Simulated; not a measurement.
# SiPO (doublet): one geometry, many settings at a displaced geometry (v1)

Aim: run SiPO (doublet) at one geometry under a spread of methods and options, and see what each costs and gives.

The runs use an electronic-structure code, Gaussian basis; the settings change from run to run.

25 further runs of the same task are left out: 5 for a known fault of the program, 8 that didn't finish, 12 set aside as unsound or not needed.

## 1. What is computed

The geometry is a PBE0/def2-TZVP stationary point (not a proven minimum) with its atoms shifted at random (size 0.040 Å).

3 atoms, charge 0, spin multiplicity 2.

Atoms are counted from 1 here; the program's logs count them from 0.

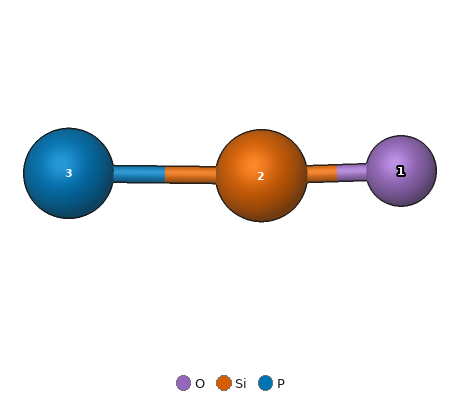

The structure; oxygen purple, silicon orange, phosphorus blue; atoms are numbered from 1 in the order of the file.

## 2. CCSD(T) on UHF/6-31G

Input file in.yaml:

```yaml
crystal:
  periodic: [false, false, false]
  atoms:
    - {symbol: O, position_ang: [-0.015433, -0.009008, 1.715240]}
    - {symbol: Si, position_ang: [-0.016266, -0.025151, 0.192487]}
    - {symbol: P, position_ang: [0.031698, 0.034159, -1.907727]}
basis:
  gaussian: {orbitals: 6-31G}
magnetization: {spin_polarized: true, initial_magnetization: 1}
correlation: {method: ccsd_t, electrons: outside_noble_gas, diis_vectors: 4}
```

The run is started by

```bash
> dft run in.yaml --threads 1 --pin off --events-out ev --progress --plain --max-ram 2393MiB
```

Log, cut to the lines that bear on the results:

```text
Functional definition: HF
  name "HF"
  cite "Fock, Z. Phys. 61, 126 (1930) doi:10.1007/BF01340294"
  parent pbe
[...]
356 factors; integrals over basis functions are off by at most 8.8e-5 eV
[...]
mean field -19165.65134957 eV, -704.3246961516 hartree, gradient 2.7e-10 eV, S^2 0.827413; 19 other end points of the search recorded, 0 dependent functions left out
determinant -19165.65134957 eV, -704.3246961516 hartree, with singles and doubles -19172.24753871 eV, -704.5671016313 hartree
determinant -19165.65080873 eV, -704.3246762760 hartree, with singles and doubles -19172.24715849 eV, -704.5670876586 hartree
determinant -19163.58012682 eV, -704.2485801194 hartree, with singles and doubles -19169.61326595 eV, -704.4702938930 hartree
determinant -19163.29007782 eV, -704.2379210154 hartree, with singles and doubles -19169.44411845 eV, -704.4640778371 hartree
determinant -19162.71388734 eV, -704.2167464056 hartree, with singles and doubles -19169.29722066 eV, -704.4586794431 hartree
determinant -19162.70502403 eV, -704.2164206852 hartree, with singles and doubles -19168.39839180 eV, -704.4256480917 hartree
determinant -19162.45381116 eV, -704.2071887823 hartree, with singles and doubles -19168.40798693 eV, -704.4260007062 hartree
determinant -19165.65134957 eV, -704.3246961516 hartree, with singles and doubles -19172.25194250 eV, -704.5672634676 hartree
determinant -19165.65080873 eV, -704.3246762760 hartree, with singles and doubles -19172.25152551 eV, -704.5672481436 hartree
11 core orbitals not correlated: weight in the atoms' cores, before any rotation towards them, 1.000 or more for the frozen orbitals, at most 0.000 for the correlated occupied ones
reference -19165.65134957 eV, -704.3246961516 hartree; 8, 7 occupied and 16, 17 virtual orbitals, 356 factors
second order -6.54207296 eV of doubles, -0.00000000 eV of singles
cycle   1  -6.60059227 eV  change    6.5e-7 eV  update   4.0e-6
perturbative correction -0.34826134 eV, -0.0127983684 hartree
Total energy: -19172.60020319 eV, -704.5800618120 hartree
```

It took 14 s on 1 thread of Arm Neoverse V1, shared host.

From the report: ⟨S²⟩ of the determinant 0.827 (pure doublet: 0.75); correlation -6.9489 eV; T1 0.036; largest double amplitude 0.08.

## 3. HF/cc-pVDZ

Changes to in.yaml since step 2:

```diff
@@ -7,4 +7,5 @@
 basis:
-  gaussian: {orbitals: 6-31G}
+  gaussian: {orbitals: cc-pVDZ}
 magnetization: {spin_polarized: true, initial_magnetization: 1}
-correlation: {method: ccsd_t, electrons: outside_noble_gas, diis_vectors: 4}
+hamiltonian: {xc: hf, pseudopotentials: {relativity: scalar}}
+output: {forces: true, orbitals: {seedname: orbitals}}
```

The command is unchanged.

Log, cut to the lines that bear on the results:

```text
Functional definition: HF
  name "HF"
  cite "Fock, Z. Phys. 61, 126 (1930) doi:10.1007/BF01340294"
  parent pbe
[...]
506 factors; integrals over basis functions are off by at most 7.2e-4 eV
[...]
mean field -19205.72732925 eV, -705.7974612405 hartree, gradient 1.2e-11 eV, S^2 0.765624; 1 other end points of the search recorded, 0 dependent functions left out
[...]
reference -19205.72732925 eV, -705.7974612405 hartree; 19, 18 occupied and 31, 32 virtual orbitals, 506 factors
Total energy: -19205.72732925 eV, -705.7974612405 hartree
Relativity: scalar
Atom 0 at    -0.015433    -0.009008     1.715240 Å, force    -0.037704    -0.074370    -1.211776 eV/Å
Atom 1 at    -0.016266    -0.025151     0.192487 Å, force     0.079099     0.136956     0.575163 eV/Å
Atom 2 at     0.031698     0.034159    -1.907727 Å, force    -0.041395    -0.062586     0.636613 eV/Å
Dipole moment:    -0.012830    -0.025478    -0.430079 e Å
```

It took 3.5 s on 1 thread of Arm Neoverse V1, shared host.

From the report: ⟨S²⟩ of the determinant 0.766 (pure doublet: 0.75).

## 4. CCSD on ROHF/STO-3G

Input file in.yaml:

```yaml
crystal:
  periodic: [false, false, false]
  atoms:
    - {symbol: O, position_ang: [-0.015433, -0.009008, 1.715240]}
    - {symbol: Si, position_ang: [-0.016266, -0.025151, 0.192487]}
    - {symbol: P, position_ang: [0.031698, 0.034159, -1.907727]}
basis:
  gaussian: {orbitals: STO-3G, point_charges: [{charge: -0.50, position_ang: [4.816, 0.074, 0.229]}]}
magnetization: {spin_polarized: false, initial_magnetization: 1}
correlation: {method: ccsd, electrons: outside_noble_gas}
```

Launched as before.

Log, cut to the lines that bear on the results:

```text
Functional definition: HF
  name "HF"
  cite "Fock, Z. Phys. 61, 126 (1930) doi:10.1007/BF01340294"
  parent pbe
[...]
261 factors; integrals over basis functions are off by at most 2.8e-5 eV
[...]
mean field -18944.58238242 eV, -696.2005614548 hartree, gradient 3.6e-8 eV, S^2 0.750000; 7 other end points of the search recorded, 0 dependent functions left out
[...]
determinant -18944.58238242 eV, -696.2005614548 hartree, with singles and doubles -18949.18916707 eV, -696.3698576680 hartree
determinant -18944.55375866 eV, -696.1995095509 hartree, with singles and doubles -18949.16471636 eV, -696.3689591209 hartree
determinant -18944.58238242 eV, -696.2005614548 hartree, with singles and doubles -18949.19301709 eV, -696.3699991538 hartree
determinant -18944.55375866 eV, -696.1995095509 hartree, with singles and doubles -18949.16873528 eV, -696.3691068138 hartree
unrestricted determinant -18945.29531560 eV, -696.2267612658 hartree, S^2 1.8130
11 core orbitals not correlated: weight in the atoms' cores, before any rotation towards them, 0.999 or more for the frozen orbitals, at most 0.000 for the correlated occupied ones
reference -18944.58238242 eV, -696.2005614548 hartree; 8, 7 occupied and 4, 5 virtual orbitals, 261 factors
second order -4.57675678 eV of doubles, -0.01536846 eV of singles
cycle   1  -4.61063883 eV  change   -4.2e-6 eV  update   5.7e-6
WARN: the results are in doubt because among natural orbitals full CI differs from the method by -0.460 eV
Total energy: -18949.19302125 eV, -696.3699993067 hartree
In doubt: among natural orbitals full CI differs from the method by -0.460 eV
```

It took 2.6 s on 1 thread of Arm Neoverse V1, shared host.

From the report: correlation -4.6106 eV; T1 0.049; largest double amplitude 0.08. Mind the lines of doubt at the end of the log.

## 5. BCCD on UHF/cc-pVDZ

Input file in.yaml:

```yaml
crystal:
  periodic: [false, false, false]
  atoms:
    - {symbol: O, position_ang: [-0.015433, -0.009008, 1.715240]}
    - {symbol: Si, position_ang: [-0.016266, -0.025151, 0.192487]}
    - {symbol: P, position_ang: [0.031698, 0.034159, -1.907727]}
basis:
  gaussian: {orbitals: cc-pVDZ}
magnetization: {spin_polarized: true, initial_magnetization: 1}
hamiltonian: {pseudopotentials: {relativity: none}}
correlation: {method: bccd, electrons: valence}
accuracy: high
scf: {lower_state_search: off}
```

The command is unchanged.

Log, cut to the lines that bear on the results:

```text
Functional definition: HF
  name "HF"
  cite "Fock, Z. Phys. 61, 126 (1930) doi:10.1007/BF01340294"
  parent pbe
[...]
968 factors; integrals over basis functions are off by at most 3.1e-9 eV
[...]
mean field -19169.79016215 eV, -704.4767947086 hartree, gradient 3.4e-8 eV, S^2 0.765669; 0 other end points of the search recorded, 0 dependent functions left out
11 core orbitals not correlated: weight in the atoms' cores, before any rotation towards them, 1.000 or more for the frozen orbitals, at most 0.000 for the correlated occupied ones
reference -19169.79016215 eV, -704.4767947086 hartree; 8, 7 occupied and 31, 32 virtual orbitals, 968 factors
second order -10.05168507 eV of doubles, -0.00000000 eV of singles
cycle   1  -9.82643773 eV  change    2.3e-1 eV  update   1.5e-1
[...]
cycle  29  -10.40296041 eV  change   -1.0e-9 eV  update   1.5e-9
Total energy: -19180.19312256 eV, -704.8590964522 hartree
Checks for a lower state left out: stability, starts, cluster_reference, orbital_swaps, neighbouring_geometries, increment
```

Wall time 4 s (1 thread of Arm Neoverse V1, shared host).

From the report: ⟨S²⟩ of the determinant 0.766 (pure doublet: 0.75); correlation -10.4030 eV; largest double amplitude 0.08.

## 6. CASSCF(11,7)/cc-pVDZ

Input file in.yaml:

```yaml
crystal:
  periodic: [false, false, false]
  atoms:
    - {symbol: O, position_ang: [-0.015433, -0.009008, 1.715240]}
    - {symbol: Si, position_ang: [-0.016266, -0.025151, 0.192487]}
    - {symbol: P, position_ang: [0.031698, 0.034159, -1.907727]}
basis:
  gaussian: {orbitals: cc-pVDZ, point_charges: [{charge: -0.50, position_ang: [4.846, 0.217, 0.822]}]}
magnetization: {spin_polarized: false, initial_magnetization: 1}
correlation: {active_space: {window: {electrons: 11, orbitals: 7}}}
accuracy: high
output: {forces: true}
```

Same command.

Log, cut to the lines that bear on the results:

```text
Functional definition: HF
  name "HF"
  cite "Fock, Z. Phys. 61, 126 (1930) doi:10.1007/BF01340294"
  parent pbe
[...]
968 factors; integrals over basis functions are off by at most 3.1e-9 eV
[...]
mean field -19169.77257457 eV, -704.4761483769 hartree, gradient 3.0e-8 eV, S^2 0.750000; 6 other end points of the search recorded, 0 dependent functions left out
reference -19169.77257457 eV, -704.4761483769 hartree; 19, 18 occupied and 31, 32 virtual orbitals, 968 factors
state -19170.44436194 eV, -704.5008361075 hartree
[...]
Total energy: -19170.44436194 eV, -704.5008361075 hartree
Atom 0 at    -0.015433    -0.009008     1.715240 Å, force    -0.060825    -0.050766    -0.369202 eV/Å
Atom 1 at    -0.016266    -0.025151     0.192487 Å, force     0.107476     0.102406    -0.260426 eV/Å
Atom 2 at     0.031698     0.034159    -1.907727 Å, force     0.002499    -0.049517     0.662593 eV/Å
Dipole moment:     0.090375    -0.012103    -0.285152 e Å
```

It took 13 s on 1 thread of Arm Neoverse V1, shared host.

From the report: 147 determinants; active occupations 2.00, 2.00, 2.00, 2.00, 1.95, 1.00, 0.05.

## 7. CCSD(T) on ROHF/6-31G*

Input file in.yaml:

```yaml
crystal:
  periodic: [false, false, false]
  atoms:
    - {symbol: O, position_ang: [-0.015433, -0.009008, 1.715240]}
    - {symbol: Si, position_ang: [-0.016266, -0.025151, 0.192487]}
    - {symbol: P, position_ang: [0.031698, 0.034159, -1.907727]}
basis:
  gaussian: {orbitals: "6-31G*"}
magnetization: {spin_polarized: false, initial_magnetization: 1}
correlation: {method: ccsd_t, electrons: valence}
accuracy: high
output: {forces: true}
```

Launched as before.

Log, cut to the lines that bear on the results:

```text
Functional definition: HF
  name "HF"
  cite "Fock, Z. Phys. 61, 126 (1930) doi:10.1007/BF01340294"
  parent pbe
[...]
895 factors; integrals over basis functions are off by at most 4.1e-9 eV
[...]
mean field -19168.59033368 eV, -704.4327018254 hartree, gradient 2.1e-10 eV, S^2 0.750000; 9 other end points of the search recorded, 0 dependent functions left out
[...]
determinant -19168.59033368 eV, -704.4327018254 hartree, with singles and doubles -19178.76887636 eV, -704.8067563699 hartree
determinant -19168.59016848 eV, -704.4326957546 hartree, with singles and doubles -19178.76866393 eV, -704.8067485631 hartree
determinant -19165.18537557 eV, -704.3075719231 hartree, with singles and doubles -19175.75146474 eV, -704.6958685379 hartree
determinant -19168.59033368 eV, -704.4327018254 hartree, with singles and doubles -19178.77152336 eV, -704.8068536451 hartree
determinant -19168.59016848 eV, -704.4326957546 hartree, with singles and doubles -19178.77129770 eV, -704.8068453522 hartree
[...]
11 core orbitals not correlated: weight in the atoms' cores, before any rotation towards them, 1.000 or more for the frozen orbitals, at most 0.000 for the correlated occupied ones
reference -19168.59033368 eV, -704.4327018254 hartree; 8, 7 occupied and 34, 35 virtual orbitals, 895 factors
second order -9.74411692 eV of doubles, -0.04786820 eV of singles
cycle   1  -10.18118995 eV  change   -2.7e-7 eV  update   3.0e-6
[...]
cycle  14  -10.18119045 eV  change  -8.3e-10 eV  update   1.5e-9
perturbative correction -0.48002512 eV, -0.0176405976 hartree
[...]
Total energy: -19179.25154925 eV, -704.8244942712 hartree
Atom 0 at    -0.015433    -0.009008     1.715240 Å, force    -0.013188    -0.013296     0.888105 eV/Å
Atom 1 at    -0.016266    -0.025151     0.192487 Å, force     0.029451     0.037614    -1.166118 eV/Å
Atom 2 at     0.031698     0.034159    -1.907727 Å, force    -0.016263    -0.024318     0.278013 eV/Å
Dipole moment:    -0.003836    -0.009532    -0.326039 e Å
```

Run time: 41 s. Hardware: 1 thread of Arm Neoverse V1, shared host; peak memory 0.25 GiB.

From the report: correlation -10.6612 eV; T1 0.032; largest double amplitude 0.07.

## 8. CCSDT(Q)/B on UHF/STO-3G

Input file in.yaml:

```yaml
crystal:
  periodic: [false, false, false]
  atoms:
    - {symbol: O, position_ang: [-0.015433, -0.009008, 1.715240]}
    - {symbol: Si, position_ang: [-0.016266, -0.025151, 0.192487]}
    - {symbol: P, position_ang: [0.031698, 0.034159, -1.907727]}
basis:
  gaussian: {orbitals: STO-3G}
magnetization: {spin_polarized: true, initial_magnetization: 1}
correlation: {method: ccsdt_q_b, electrons: all}
scf: {omitted_lower_state_checks: [cluster_reference]}
```

The command is unchanged.

Log, cut to the lines that bear on the results:

```text
Functional definition: HF
  name "HF"
  cite "Fock, Z. Phys. 61, 126 (1930) doi:10.1007/BF01340294"
  parent pbe
[...]
387 factors; integrals over basis functions are off by at most 3.8e-8 eV
[...]
mean field -18945.24408841 eV, -696.2248787014 hartree, gradient 3.4e-9 eV, S^2 1.825184; 14 other end points of the search recorded, 0 dependent functions left out
reference -18945.24408841 eV, -696.2248787014 hartree; 19, 18 occupied and 4, 5 virtual orbitals, 387 factors
second order -2.25452667 eV of doubles, -0.00000000 eV of singles
cycle   1  -2.59470411 eV  change   -3.4e-1 eV  update   1.5e-1
[...]
cycle  29  -4.61224446 eV  change   -2.8e-6 eV  update   1.4e-6
perturbative correction -0.03273897 eV, -0.0012031350 hartree
Total energy: -18949.88907184 eV, -696.3955786940 hartree
Checks for a lower state left out: cluster_reference
```

Wall time 40 s (1 thread of Arm Neoverse V1, shared host); peak memory 1.4 GiB.

From the report: ⟨S²⟩ of the determinant 1.825 (pure doublet: 0.75); correlation -4.6450 eV; T1 0.075; largest double amplitude 0.19. The determinant is far from a pure spin state, so its energy mixes those of several spin states (harmless only where they are near-degenerate, as at dissociation).

## 9. CCSD/cc-pVDZ

Changes to in.yaml since step 8:

```diff
@@ -7,5 +7,5 @@
 basis:
-  gaussian: {orbitals: STO-3G}
+  gaussian: {orbitals: cc-pVDZ}
 magnetization: {spin_polarized: true, initial_magnetization: 1}
-correlation: {method: ccsdt_q_b, electrons: all}
-scf: {omitted_lower_state_checks: [cluster_reference]}
+hamiltonian: {xc: {name: PBE0}}
+correlation: {method: ccsd, electrons: valence}
```

The command is unchanged.

Log, cut to the lines that bear on the results:

```text
Functional definition: PBE0
  name "PBE0"
  cite "Adamo & Barone, J. Chem. Phys. 110, 6158 (1999) doi:10.1063/1.478522"
  cite "Perdew, Burke & Ernzerhof, Phys. Rev. Lett. 77, 3865 (1996) doi:10.1103/PhysRevLett.77.3865"
  parent pbe
[...]
506 factors; integrals over basis functions are off by at most 7.1e-4 eV
[...]
mean field -19202.53362496 eV, -705.6800947725 hartree, gradient 2.4e-10 eV, S^2 0.755789; 3 other end points of the search recorded, 0 dependent functions left out
11 core orbitals not correlated: weight in the atoms' cores, before any rotation towards them, 1.000 or more for the frozen orbitals, at most 0.000 for the correlated occupied ones
reference -19169.24330264 eV, -704.4566979922 hartree; 8, 7 occupied and 31, 32 virtual orbitals, 506 factors
second order -10.91706327 eV of doubles, -0.38270726 eV of singles
cycle   1  -10.06254555 eV  change     1.2e0 eV  update   2.0e-1
[...]
cycle  13  -10.86295797 eV  change    6.8e-6 eV  update   1.0e-5
Total energy: -19180.10626061 eV, -704.8559043344 hartree
```

It took 41 s on 1 thread of Arm Neoverse V1, shared host.

From the report: ⟨S²⟩ of the determinant 0.756 (pure doublet: 0.75); correlation -10.8630 eV; T1 0.009; largest double amplitude 0.08. The orbitals are Kohn-Sham ones, so correlation energy and T1 don't compare with those on Hartree-Fock orbitals.

## 10. CISD/def2-SVP

Input file in.yaml:

```yaml
crystal:
  periodic: [false, false, false]
  atoms:
    - {symbol: O, position_ang: [-0.015433, -0.009008, 1.715240]}
    - {symbol: Si, position_ang: [-0.016266, -0.025151, 0.192487]}
    - {symbol: P, position_ang: [0.031698, 0.034159, -1.907727]}
basis:
  gaussian: {orbitals: def2-SVP}
magnetization: {spin_polarized: false, initial_magnetization: 1}
correlation: {active_space: {ras: {orbitals: [7, 1, 31], electrons: 15, max_holes: 2, max_particles: 2}, fixed_orbitals: true}}
scf: {lower_state_search: light}
```

Same command.

Log, cut to the lines that bear on the results:

```text
Functional definition: HF
  name "HF"
  cite "Fock, Z. Phys. 61, 126 (1930) doi:10.1007/BF01340294"
  parent pbe
[...]
452 factors; integrals over basis functions are off by at most 9.4e-4 eV
[...]
mean field -19162.38009852 eV, -704.2044798930 hartree, gradient 9.3e-11 eV, S^2 0.750000; 8 other end points of the search recorded, 0 dependent functions left out
reference -19162.38009852 eV, -704.2044798930 hartree; 19, 18 occupied and 31, 32 virtual orbitals, 452 factors
state -19171.65641079 eV, -704.5453780812 hartree
Total energy: -19171.65641079 eV, -704.5453780812 hartree
```

It took 12 s on 1 thread of Arm Neoverse V1, shared host.

From the report: 63,711 determinants.

## 11. The runs in one table

 † marks a result that the program doubts.

```csv
level,correlated,functions,energy (eV),time
CCSD(T) on UHF/6-31G,outside noble gas,35,-19172.6002,14 s
HF/cc-pVDZ (relativity set),,50,-19205.7273,3.5 s
CCSD on ROHF/STO-3G (beside a point charge) †,outside noble gas,23,-18949.1930,2.6 s
BCCD on UHF/cc-pVDZ,valence,50,-19180.1931,4 s
"CASSCF(11,7)/cc-pVDZ (beside a point charge)",,50,-19170.4444,13 s
CCSD(T) on ROHF/6-31G*,valence,53,-19179.2515,41 s
CCSDT(Q)/B on UHF/STO-3G,all,23,-18949.8891,40 s
CCSD/cc-pVDZ (on PBE0 orbitals),valence,50,-19180.1063,41 s
CISD/def2-SVP,valence,50,-19171.6564,12 s
```

## 12. What came out

| quantity | value |
| --- | --- |
| runs | 9 |
| quickest | CCSD on ROHF/STO-3G (beside a point charge) †, 2.6 s |
| slowest | CCSD/cc-pVDZ (on PBE0 orbitals), 41 s |

What this shows: Total energies in different bases, with other cores or another treatment of relativity can't be set against each other. CCSD/cc-pVDZ (on PBE0 orbitals) took 16 times as long as CCSD on ROHF/STO-3G (beside a point charge) †; the jobs differ in more than the method.
